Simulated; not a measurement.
# C2H6ClGeN: reading failed and doubtful runs

3 inputs were typed for C2H6ClGeN. Each is run as it stands; the log then has to tell whether the result can be used.

Computed with an electronic-structure code, Gaussian basis. Level: the settings change from run to run.

## Step 1: The geometry

An earlier PBE0-D4 in a triple-zeta def2 set relaxation fixed the geometry.

SMILES `C[N](C)[Ge][Cl]`, 11 atoms, charge 0, spin multiplicity 1.

Atoms are counted from 1 here; the program's logs count them from 0.

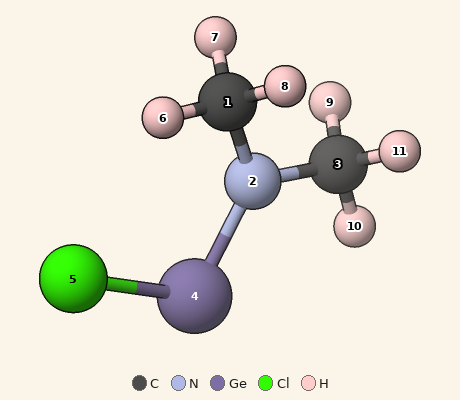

The geometry (carbon dark grey, nitrogen light blue, germanium purple, chlorine green, hydrogen pink); atoms are numbered from 1 in the order of the file.

Geometry (Å):

```tsv
atom	x (Å)	y (Å)	z (Å)
C1	-0.99774	-0.00372	0.58283
N2	0.18717	0.19204	-0.21364
C3	1.11648	-0.91205	-0.13364
Ge4	0.67395	1.58950	-1.27885
Cl5	-1.08719	2.90068	-0.99306
H6	-1.66525	0.85112	0.49142
H7	-0.73615	-0.13373	1.64074
H8	-1.53536	-0.90521	0.26227
H9	1.45582	-1.07151	0.89744
H10	1.99789	-0.71931	-0.75285
H11	0.65579	-1.84482	-0.48207
```

## Step 2: Try 1

in.yaml

```yaml
crystal:
  periodic: [false, false, false]
  atoms:
    - {symbol: C, position_ang: [-1.139707, 0.007720, 0.639472]}
    - {symbol: N, position_ang: [0.105356, 0.144860, -0.057011]}
    - {symbol: C, position_ang: [0.981602, -0.992922, -0.120482]}
    - {symbol: Ge, position_ang: [0.593264, 1.542969, -1.300417]}
    - {symbol: Cl, position_ang: [-1.126404, 2.977692, -0.945387]}
    - {symbol: H, position_ang: [-1.600770, 0.812628, 0.597988]}
    - {symbol: H, position_ang: [-0.875432, -0.211805, 1.571150]}
    - {symbol: H, position_ang: [-1.465969, -0.861644, 0.308860]}
    - {symbol: H, position_ang: [1.397774, -1.172946, 0.789625]}
    - {symbol: H, position_ang: [2.018994, -0.816354, -0.791963]}
    - {symbol: H, position_ang: [0.585572, -1.850080, -0.468979]}
basis:
  gaussian: {orbitals: aug-cc-pVTZ}
total_charge: -1
magnetization: {spin_polarized: true, initial_magnetization: 1}
hamiltonian: {xc: {name: HF}}
correlation: {method: mp2, frozen_orbitals: {C: 9}}
```

On the command line:

```
> dft run in.yaml --threads 4 --pin off --events-out ev --progress --plain --max-ram 10444MiB
```

The log of the run:

```text
Functional definition: HF
  name "HF"
  cite "Fock, Z. Phys. 61, 126 (1930) doi:10.1007/BF01340294"
  parent pbe
  exchange = exact_x
  correlation = 0
Error: "frozen_orbitals" has no count for N
```

It took 0.25 s on 4 threads of Intel Xeon at 2.50GHz, shared host.

What is wrong: Refused before any calculation. Frozen orbitals are typed for one element alone, and the program wants a count for each. It also asks for charge -1 and multiplicity 2, another species or state than the molecule above. Its coordinates are also moved off the relaxed structure. Fix: leave frozen_orbitals out, or give every element a count that its core really has, and set charge and spin to those of the species named.

## Step 3: Try 2

in.yaml

```yaml
crystal:
  periodic: [false, false, false]
  atoms:
    - {symbol: C, position_ang: [-1.076469, -0.076778, 0.672950]}
    - {symbol: N, position_ang: [0.050596, 0.181643, -0.316394]}
    - {symbol: C, position_ang: [1.124975, -0.938786, -0.243174]}
    - {symbol: Ge, position_ang: [0.624273, 1.353086, -1.439779]}
    - {symbol: Cl, position_ang: [-1.217117, 2.998091, -0.762801]}
    - {symbol: H, position_ang: [-1.707121, 0.760085, 0.530790]}
    - {symbol: H, position_ang: [-0.392510, -0.332355, 1.686897]}
    - {symbol: H, position_ang: [-1.360593, -1.011461, -0.016719]}
    - {symbol: H, position_ang: [1.217007, -1.054465, 0.985992]}
    - {symbol: H, position_ang: [2.071544, -0.743349, -0.665571]}
    - {symbol: H, position_ang: [0.569928, -1.886985, -0.598129]}
basis:
  gaussian: {orbitals: "6-31G*"}
magnetization: {spin_polarized: true, initial_magnetization: 0}
hamiltonian: {xc: {name: RPBE}, dispersion: d3bj}
relax: {f_tol: 0.001, max_steps: 3}
```

The command is unchanged.

The log of the run:

```text
Functional definition: RPBE
  name "RPBE"
  cite "Hammer, Hansen & Nørskov, Phys. Rev. B 59, 7413 (1999) doi:10.1103/PhysRevB.59.7413"
  cite "Perdew, Burke & Ernzerhof, Phys. Rev. Lett. 77, 3865 (1996) doi:10.1103/PhysRevLett.77.3865"
  parameter kappa = 0.804
  parameter beta = 0.06672455060314922
  exchange = rpbe_x(kappa = kappa, mu = beta*pi^2/3)
  correlation = pbe_c(beta = beta)
1364 factors; their error is unknown
mean field evaluation 1: about -72681.0777 eV, gradient 4.4e1 eV
mean field evaluation 2: about -72628.6845 eV, gradient 1.0e2 eV
mean field evaluation 4: about -72689.7278 eV, gradient 9.3e0 eV
mean field evaluation 8: about -72690.1414 eV, gradient 3.0e-1 eV
mean field evaluation 16: about -72690.0693 eV, gradient 2.2e-3 eV
mean field -72690.06929035 eV, -2671.3107753217 hartree, gradient 4.7e-5 eV, S^2 0.000000; 0 other end points of the search recorded, 0 dependent functions left out
the calculation of the forces begins
reference -72690.06932268 eV, -2671.3107765099 hartree; 37, 37 occupied and 74, 74 virtual orbitals, 1364 factors
relax step   1: F+E_penalty+E_count = -72691.58492556 eV  Δ(F+E_penalty+E_count) = +0.000e0 eV  max|allowed force component| = 4.364e0 eV/Å  Δτ_max = 0.0000 Å  (35 SCF iters, accepted)
these checks for a lower state are left out or cut short: starts, cluster_reference, orbital_swaps, neighbouring_geometries, increment
1364 factors; their error is unknown
mean field -72691.94718423 eV, -2671.3797866491 hartree, gradient 7.2e-6 eV, S^2 0.000000; 0 other end points of the search recorded, 0 dependent functions left out
the calculation of the forces begins
reference -72691.94721551 eV, -2671.3797877983 hartree; 37, 37 occupied and 74, 74 virtual orbitals, 1364 factors
relax step   2: F+E_penalty+E_count = -72693.47203847 eV  Δ(F+E_penalty+E_count) = -1.887e0 eV  max|allowed force component| = 2.705e0 eV/Å  Δτ_max = 0.1948 Å  (38 SCF iters, accepted)
these checks for a lower state are left out or cut short: starts, cluster_reference, orbital_swaps, neighbouring_geometries, increment
1364 factors; their error is unknown
mean field evaluation 32: about -72692.3773 eV, gradient 1.8e-3 eV
mean field -72692.37726263 eV, -2671.3955917387 hartree, gradient 8.2e-6 eV, S^2 0.000000; 0 other end points of the search recorded, 0 dependent functions left out
the calculation of the forces begins
reference -72692.37729346 eV, -2671.3955928716 hartree; 37, 37 occupied and 74, 74 virtual orbitals, 1364 factors
relax step   3: F+E_penalty+E_count = -72693.91200594 eV  Δ(F+E_penalty+E_count) = -4.400e-1 eV  max|allowed force component| = 8.207e-1 eV/Å  Δτ_max = 0.1580 Å  (32 SCF iters, accepted)
Error: geometry relaxation did not converge after 3 steps: max|allowed force component| = 8.21e-1 eV/Å (threshold 1.0e-3). Raise `relax.max_steps` over both its present limit and 3, loosen `relax.f_tol`, or start from a geometry closer to equilibrium. Where this run's directory can be resumed (`checkpoint.write`), a resume goes on for up to `relax.max_steps` more
```

It took 17 s on 4 threads of Intel Xeon at 2.50GHz, shared host.

Diagnosis: The run did not converge. The relaxation is allowed too few steps for its threshold. The start was also shaken off the relaxed geometry, so there is far to go. Its coordinates are also moved off the relaxed structure. To mend it, raise relax.max_steps.

## Step 4: Try 3

in.yaml

```yaml
crystal:
  periodic: [false, false, false]
  atoms:
    - {symbol: C, position_ang: [-0.974612, -0.047677, 0.560749]}
    - {symbol: N, position_ang: [0.186806, 0.167057, -0.219469]}
    - {symbol: C, position_ang: [1.129782, -0.936655, -0.155669]}
    - {symbol: Ge, position_ang: [0.692337, 1.531321, -1.287527]}
    - {symbol: Cl, position_ang: [-1.061480, 2.920172, -0.979032]}
    - {symbol: H, position_ang: [-1.675765, 0.875455, 0.511665]}
    - {symbol: H, position_ang: [-0.720788, -0.181339, 1.592864]}
    - {symbol: H, position_ang: [-1.602999, -0.888069, 0.341284]}
    - {symbol: H, position_ang: [1.487170, -1.091107, 0.945602]}
    - {symbol: H, position_ang: [2.002774, -0.689413, -0.696270]}
    - {symbol: H, position_ang: [0.641825, -1.818337, -0.489525]}
basis:
  gaussian: {orbitals: def2-TZVPP}
magnetization: {spin_polarized: true, initial_magnetization: 3}
hamiltonian: {xc: {name: SPW92}}
```

The command is unchanged.

The log of the run:

```text
Error: a molecule whose nuclei and cores have a total charge of 74 cannot have a net charge of 0 together with 3 unpaired electrons
```

It took 0.1 s on 4 threads of Intel Xeon at 2.50GHz, shared host.

What is wrong: Refused before any calculation. The number of unpaired electrons doesn't fit the electron count. Its coordinates are also moved off the relaxed structure. Cure: make charge and initial_magnetization agree: an even electron count takes an even number of unpaired electrons.

## Step 5: Summary

```tsv
try	level	ended	cause	time
1	MP2/aug-cc-pVTZ	refused	frozen orbitals are typed for one element alone, and the program wants a count for each	0.25 s
2	RPBE/6-31G*	not converged	the relaxation is allowed too few steps for its threshold	17 s
3	SPW92/def2-TZVPP	refused	the number of unpaired electrons doesn't fit the electron count	0.1 s
```

**Reading.** 2 refused, 1 not converged. A refusal costs next to no computing time.
